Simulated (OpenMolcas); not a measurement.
# SiS (SMILES [Si-]#[S+]): M06-2X/ANO-RCC-VDZP (DKH2)

What is the vertical ionisation energy of SiS at M06-2X/ANO-RCC-VDZP (DKH2)? 

The results are computed with OpenMolcas 26.06.

**Experimental background.**

From NIST CCCBDB, for the gas: dipole moment 1.73 D.

How close the calculation comes is told below.

## 1. Starting point

The species is SiS (2 atoms), meant as a singlet with charge 0. SMILES: `[Si-]#[S+]`. Geometry: the measured bond length.

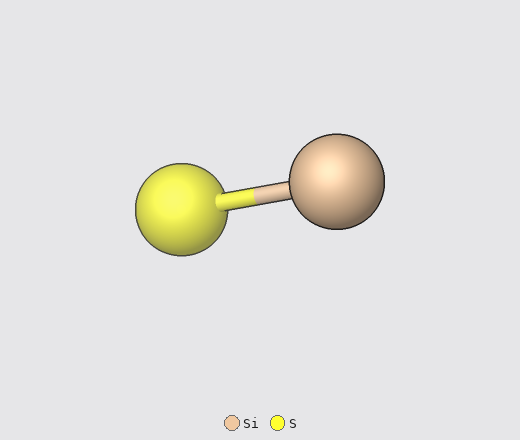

The structure, seen from a chosen angle (silicon light orange, sulfur yellow).

## 2. Energy and gradient at M06-2X/ANO-RCC-VDZP (DKH2)

geom.xyz

```xyz
2

Si     0.000000     0.000000     0.000000
S      0.000000     0.000000     1.929321
```

job.input

```
&GATEWAY
COORD = geom.xyz
BASIS = ANO-RCC-VDZP
GROUP = NoSym
&SEWARD
RELATIVISTIC = R02O02
EXPERT
&SCF
KSDFT = M062X
PRORBITALS = 0
&ALASKA
```

On the command line:

```console
$ export MOLCAS_MEM=1860
$ pymolcas job.input > job.log
```

Output:

```text
--- Start Module: gateway ---
[...]
--- Stop Module: gateway /rc=_RC_ALL_IS_WELL_ ---
[...]
 ###    WARNING:  EXPERT option is ON!                                       ###
 ###############################################################################
               SEWARD will generate:
[...]
      Basis functions           36
[...]
--- Start Module: scf ---
[...]
       Convergence after  10 Iterations
[...]
::    Total KS-DFT energy                            -689.4002919977
[...]
      Total spin, S                                     0.0000000000
[...]
      Total electronic charge=   30.000000
      Total            charge=   -0.000000
[...]
      Dipole Moment (debye):
      Origin of the operator (angstrom)=    0.0000    0.0000    1.0289
                   X=  3.2779E-13               Y=  1.3117E-12               Z= -1.9185E+00           Total=  1.9185E+00
      Quadrupole Moment (debye*angstrom):
[...]
--- Stop Module: scf /rc=_RC_ALL_IS_WELL_ ---
[...]
--- Start Module: alaska ---
[...]
 *              Molecular gradients               *
 **************************************************
  Irreducible representation: a
 ------------------------------------------------------------------------------------------
                              X                       Y                       Z
 ------------------------------------------------------------------------------------------
  SI1              -1.06129325964880E-14    2.20945963176977E-14    5.19736205808741E-03
  S2                1.06129224320927E-14   -2.20943794772633E-14   -5.19736205809451E-03
 ------------------------------------------------------------------------------------------
--- Stop Module: alaska /rc=_RC_ALL_IS_WELL_ ---
[...]
```

Wall time 6.9 s (1 thread of Arm Neoverse V1, shared host); peak memory 0.38 GiB.

## 3. The doublet cation, same level

geom.xyz is that of step 2.

job.inp

```
* SSi Kohn-Sham DFT

&GATEWAY
 Coord=geom.xyz
 Basis=ANO-RCC-VDZP
 Group=NoSym

&SEWARD
 Relativistic=R02O02
 Expert

&SCF
 UHF
 Charge=1
 Spin=2
 KSDFT=M062X
 PrOrbitals=0

&ALASKA
```

On the command line:

```console
$ export MOLCAS_MEM=1860
$ pymolcas job.inp > job.log
```

Output:

```text
--- Start Module: gateway ---
[...]
--- Stop Module: gateway /rc=_RC_ALL_IS_WELL_ ---
[...]
 ###    WARNING:  EXPERT option is ON!                                       ###
 ###############################################################################
               SEWARD will generate:
[...]
      Basis functions           36
[...]
--- Start Module: scf ---
[...]
       Convergence after  18 Iterations
[...]
::    Total KS-DFT energy                            -689.0144823770
[...]
      Total spin, S                                     0.5051998534
[...]
      Total electronic charge=   29.000000
      Total            charge=    1.000000
[...]
      Dipole Moment (debye):
      Origin of the operator (angstrom)=    0.0000    0.0000    1.0289
                   X=  2.2866E-13               Y=  2.6769E-12               Z= -3.8759E+00           Total=  3.8759E+00
      Center of Charge (angstrom)
[...]
--- Stop Module: scf /rc=_RC_ALL_IS_WELL_ ---
[...]
--- Start Module: alaska ---
[...]
 *              Molecular gradients               *
 **************************************************
  Irreducible representation: a
 ------------------------------------------------------------------------------------------
                              X                       Y                       Z
 ------------------------------------------------------------------------------------------
  SI1              -9.84777163953719E-15   -1.04396574149481E-14   -7.02555395451725E-02
  S2                9.84375331523532E-15    1.04365945438108E-14    7.02555395451654E-02
 ------------------------------------------------------------------------------------------
--- Stop Module: alaska /rc=_RC_ALL_IS_WELL_ ---
[...]
```

Wall time 9 s (1 thread of Arm Neoverse V1, shared host); peak memory 0.38 GiB.

## 4. Outcome

Level: M06-2X/ANO-RCC-VDZP (DKH2).

| quantity | value |
| --- | --- |
| singlet SiS: total energy | -689.40029 Eh |
| singlet SiS: dipole moment | 1.92 D |
| singlet SiS: HOMO energy | -9.05 eV |
| singlet SiS: LUMO energy | -1.44 eV |
| singlet SiS: HOMO–LUMO gap | 7.61 eV |
| singlet SiS: largest force on an atom | 0.267 eV/Å |
| doublet cation: total energy | -689.01448 Eh |
| doublet cation: HOMO energy (highest over α and β) | -16.11 eV |
| doublet cation: LUMO energy (lowest over α and β) | -11.81 eV |
| doublet cation: ⟨S²⟩ | 0.760 |
| vertical ionisation energy (to the doublet cation) | 10.498 eV |

**Reading.** This program's gradients are faulty for this kind of reference, so any forces in the log (doublet cation) can't be trusted; the energy can. The vertical ionisation energy comes to 10.50 eV (1013 kJ/mol). The largest force (singlet SiS) is 0.27 eV/Å: the shape isn't a stationary point for this species at this level. The negative HOMO energy of the first species, 9.05 eV, lies 1.45 eV below that difference. At M06-2X/ANO-RCC-VDZP: The measured dipole moment is 1.73 D (NIST CCCBDB); the computed value is 0.19 D (11 %) too high.
